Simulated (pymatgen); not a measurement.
# CsAsF₆: X-ray and neutron lines compared

CsAsF₆ (space group R3̄, No. 148); a = 7.712 Å and c = 7.866 Å (computed by DFT). Both patterns were computed from this one structure by kinematic theory, for Cu Kα₁ radiation (1.5406 Å) and neutrons of 1.1545 Å (nuclear scattering alone). The axis d doesn’t depend on the wavelength, so lines of the same planes stand at the same place.

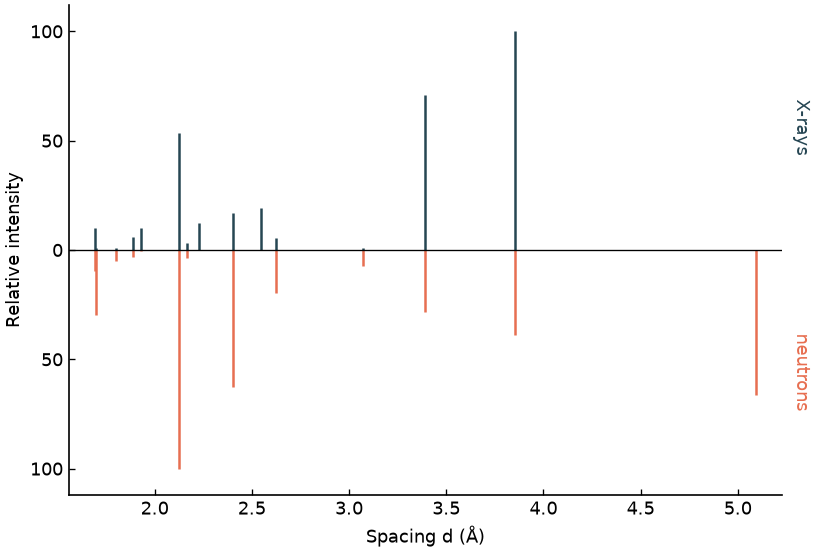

In the range that both cover, (110) (d = 3.856 Å) is the strongest line with X-rays and (32̄2) (d = 2.124 Å) with neutrons. (32̄2) goes from 54 % with X-rays to 100 % with neutrons. (110) goes from 100 % with X-rays to 39 % with neutrons. X-rays scatter from electrons, so Cs with 55 of them outweighs F with 9, and the atoms' scattering falls off towards small d. Neutrons scatter from nuclei, without such a fall-off, and with scattering lengths that have nothing to do with the number of electrons: 5.4 fm for Cs, 6.6 fm for As and 5.7 fm for F. Both patterns are scaled to their strongest line in the range shown; lines under about 0.5 % are missing. Whether CsAsF₆ takes this structure at room conditions isn't tested here.

What the underlying runs cost (pymatgen, CsAsF6), all on 1 thread of Arm Neoverse N1, shared host:

| run | wall time |
| --- | --- |
| X-ray powder pattern | 1.9 s |
| neutron powder pattern | 1.9 s |
